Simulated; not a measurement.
# Predicting a coupling of KNiF3 from a short series in U

One exchange coupling of KNiF3 was computed for several values of U. Fit a simple law to all rows but one, and predict the row left out.

Program: an electronic-structure code. Level of theory: PBEsol with U = 6 eV on Ni d; plane-wave spin-polarised DFT, collinear, default PAW files, exchange couplings from one run's states. Results are calculated unless marked as measured.

The database entry behind the starting cell differs from later determinations by our own check (about 0.35 % short), so it need not match the best structure at ambient conditions.

### 1. The starting structure

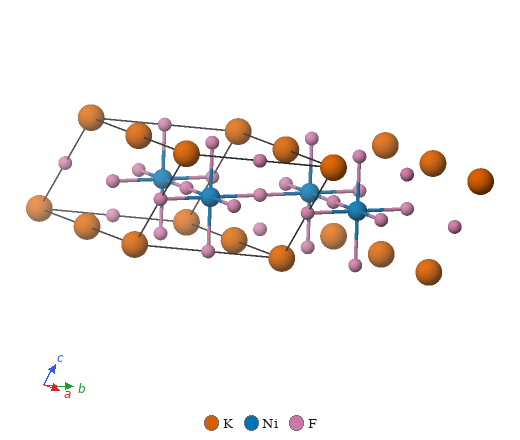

The starting structure, seen slightly off an axis (potassium orange, nickel blue, fluorine pink). 1×2×1 cells are drawn. Some periodic images of atoms are drawn too.

Coordinates:

```cif
data_structure
_symmetry_space_group_name_H-M 'P 1'
_symmetry_Int_Tables_number 1
_cell_length_a 8.0000
_cell_length_b 5.6569
_cell_length_c 5.6569
_cell_angle_alpha 60.000
_cell_angle_beta 45.000
_cell_angle_gamma 45.000
_cell_volume 128.00
loop_
_atom_site_label
_atom_site_type_symbol
_atom_site_fract_x
_atom_site_fract_y
_atom_site_fract_z
_atom_site_occupancy
K1 K 0.00000 0.00000 0.00000 1
K2 K 0.50000 0.00000 0.00000 1
Ni3 Ni 0.75000 0.50000 0.50000 1
Ni4 Ni 0.25000 0.50000 0.50000 1
F5 F 0.00000 0.50000 0.00000 1
F6 F 0.50000 0.50000 0.00000 1
F7 F 0.50000 0.50000 0.50000 1
F8 F 0.00000 0.50000 0.50000 1
F9 F 0.00000 0.00000 0.50000 1
F10 F 0.50000 0.00000 0.50000 1
```

### 2. The reference run

The input, input.yaml:

```yaml
crystal:
  lattice:
    - [8.0, 0.0, 0.0]
    - [4.0, 4.0, 0.0]
    - [4.0, 0.0, 4.0]
  atoms:
    - { symbol: K, position: [0.0, 0.0, 0.0] }
    - { symbol: K, position: [0.5, 0.0, 0.0] }
    - { symbol: Ni, position: [0.75, 0.5, 0.5], spin: 1.7 }
    - { symbol: Ni, position: [0.25, 0.5, 0.5], spin: -1.7 }
    - { symbol: F, position: [0.0, 0.5, 0.0] }
    - { symbol: F, position: [0.5, 0.5, 0.0] }
    - { symbol: F, position: [0.5, 0.5, 0.5] }
    - { symbol: F, position: [0.0, 0.5, 0.5] }
    - { symbol: F, position: [0.0, 0.0, 0.5] }
    - { symbol: F, position: [0.5, 0.0, 0.5] }
magnetization:
  spin_polarized: true
kpoints:
  mp_grid: { grid: [4, 8, 8] }
  band_path:
    path:
      - [0.0, 0.0, 0.0]
      - [0.0, 0.5, 0.0]
      - [0.25, 0.625, 0.25]
      - [0.75, 0.75, 0.375]
      - [0.0, 0.0, 0.0]
      - [0.5, 0.5, 0.5]
      - [0.5, 0.75, 0.25]
    npoints: 11
hamiltonian:
  xc: pbesol
  hubbard:
    sites: [{ species: Ni, l: d, u_eff: 6.0, starting_ns: occupation_matrices }]
scf:
  occupations: { method: fermi_dirac, width: 0.1 }
  lower_state_search: "off"
output:
  write_bands: true
  eigenstates:
    nscf_kmesh: { grid: [4, 8, 8] }
    top_band: c96
    exchange_couplings: { magnetic: [{ species: Ni }] }
checkpoint:
  read: ground.run
```

Command:

```bash
$ dft run input.yaml --threads 8 --pin off --max-ram 15360MiB --backend cpu --events-out ev --progress --plain --runs-dir out
```

Numbers of over 12 decimals in the logs are rounded to 6 here.

The log of the run:

```text
[...]
k-point 0 ↑: bands = [... 44 lower, 3.6894, 3.7911, 3.7911, 3.7911, 9.8737, 9.8737, 10.1051, 13.8630, ... 8 higher]
  k-point 1 ↑: bands = [... 44 lower, 3.7388, 3.7656, 3.7825, 3.7825, 9.7803, 9.8739, 10.4128, 13.9743, ... 8 higher]
  k-point 2 ↑: bands = [... 44 lower, 3.6789, 3.7086, 3.8126, 3.8126, 9.5650, 9.8744, 11.2445, 14.0846, ... 8 higher]
  k-point 18 ↓: bands = [... 44 lower, 3.6861, 3.6861, 3.9984, 3.9984, 9.6756, 9.6756, 12.5603, 12.6619, ... 8 higher]
Occupation matrices written to <dir>
[key lines of the parts left out:]
SCF converged after 16 iterations
Magnetization: 0.0000 μB (48.0000 up, 48.0000 down)
Free energy (F): -19447.944535 eV
Fermi energy:    6.738012 eV
```

The job ended after 89 s (8 threads of Arm Neoverse V2, shared host; peak memory 2.4 GiB; 12 min of CPU time).

The state is antiferromagnetic, the couplings are taken by the formula for constrained moments, and E = −Σ J_ij e_i·e_j over ordered pairs of unit vectors. The series follows the Ni–Ni pairs at 4.00 Å that are the strongest in this run. The other runs read the same saved state with another U_eff and converge it again.

### 3. The series

| U (eV) | J (meV) | mean-field temperature (K) | largest moment (μB) | cheapest rotation on the mesh | gap |
| --- | --- | --- | --- | --- | --- |
| 0 | -15.17 | 714 | 1.50 | not negative | open |
| 3.6 | ? | ? | ? | ? | ? |
| 6 | -5.769 | 262 | 1.72 | not negative | open |
| 8.4 | -3.906 | 177 | 1.76 | not negative | open |

The cheapest rotation is the lowest energy of a small turn of the moments; a negative one marks a state that is not the lowest by its couplings. Wanted: J at U = 3.6 eV.

### 4. The fit

As a first guess: antiferromagnetic exchange by virtual hops, direct or through an anion, goes as t²/(U + Δ) in its simplest form, with a hopping t and an offset Δ that U does not change. Then 1/|J| is a straight line in U: 1/|J| = a + b U.

| x = U | y = 1/\|J\| | x − x̄ | y − ȳ | fit |
| --- | --- | --- | --- | --- |
| 0 | 0.06592 | -4.8 | -0.0992 | 0.06083 |
| 6 | 0.1733 | 1.20 | 0.00825 | 0.1912 |
| 8.4 | 0.2560 | 3.60 | 0.0909 | 0.2433 |

With x̄ = 4.8 and ȳ = 0.1651, least squares gives b = Σ(x − x̄)(y − ȳ)/Σ(x − x̄)² = 0.02172 and a = ȳ − b x̄ = 0.06083. At x = 3.6 the line gives y = 0.1390, so J = -7.19 meV.

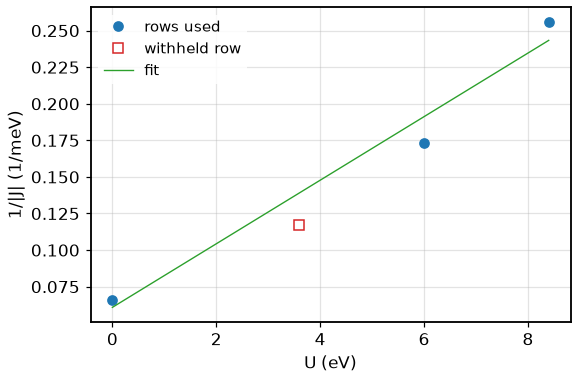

The straight-line fit, with the withheld run beside it.

### 5. Results

```yaml
j_predicted_by_the_fit: -7.19 meV
j_of_the_withheld_run: -8.54 meV
mean_field_temperature_of_the_withheld_run: 390 K
largest_moment_of_the_withheld_run: 1.67 μB
its_cheapest_rotation_and_gap: not negative, open
```

In words: The fit predicts -7.19 meV, and the withheld run gave -8.54 meV: a miss of 16 %. The line holds the rows used within 10 % of J, so the simple law is only rough over this range. No offset Δ is read from this fit.

To bear in mind: Temperatures are mean-field values for classical spins, which lie above the model's own transition. Against total energies, these couplings put the other orders at 22 meV («antiferro q=(0,1/2,1/2) +−», self-consistent 22), 45 meV («antiferro q=(0,0,1/2) +−», self-consistent 46) and 69 meV («ferro +», self-consistent 72) a magnetic atom above «antiferro q=(1/2,1/2,1/2) +−» (free energies at a smearing of 0.1 eV; pairs out to 11.3 Å, the last 1 Å of which moves the sums by up to 1.0e-4 meV; q in fractions of the reciprocal vectors of the smallest cell). The cell is a database entry; whether it is the phase that this substance takes at low temperature was not checked, so the results belong to this structure alone. The program's own search for lower states was off in the run that this rests on.

[Logs and program files are shortened in this print: banners, set-up blocks, solver, clock and traceback lines can be left out without a mark of their own.]

[Logs are printed without paths, hosts, clocks, repeated set-up lines and the standing remarks that a program may print on its own settings, such as how far it seeks lower states.]

[Hosts, paths, dates, database ids (printed as entryN), source tags and the programs' standing remarks are cut or masked in the printed files.]

[Where a cell is said to come from a database of computed structures, the database is the Materials Project.]
